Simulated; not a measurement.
# PbS: crystal structure

PbS (space group C2/m, No. 12); a = 5.830 Å, b = 5.830 Å, c = 22.300 Å and β = 95.3°. This is the relaxed structure, by LDA.

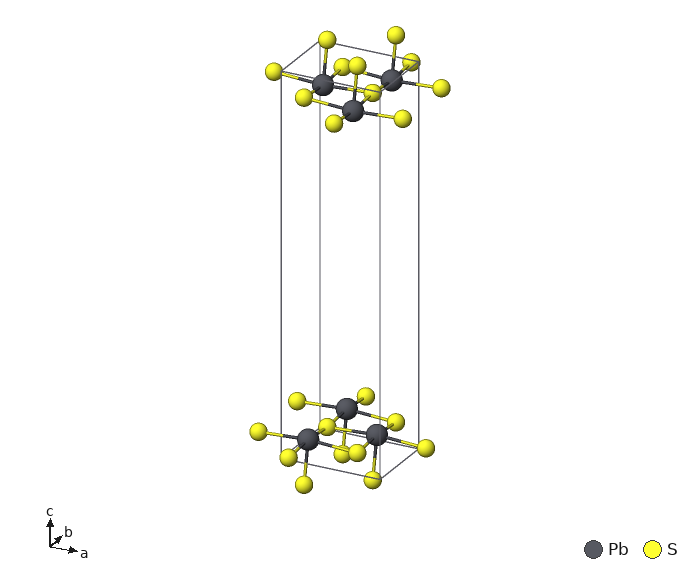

Thin lines mark the conventional cell. Atoms beyond the cell are drawn where they complete the neighbours of those inside.

Around each Pb lie five S, at the corners of a distorted square pyramid, one at 2.64 Å and four at 2.92 Å. The PbS₅ square pyramids share edges and corners with one another. Each S is bound to five Pb. The bonds drawn link the atoms into layers; none run from one layer to the next.

With 4 formula units in a cell of 754.7 Å³ the density is 2.11 g/cm³. This is not the usual form of PbS, which has the space group Fm3̄m.

Cost of the run (cell relaxation, LDA, PbS, 4 atoms, k-mesh 6×6×2, cutoff 420 eV): 26 s of wall time on 4 threads of Arm Neoverse V2, shared host.
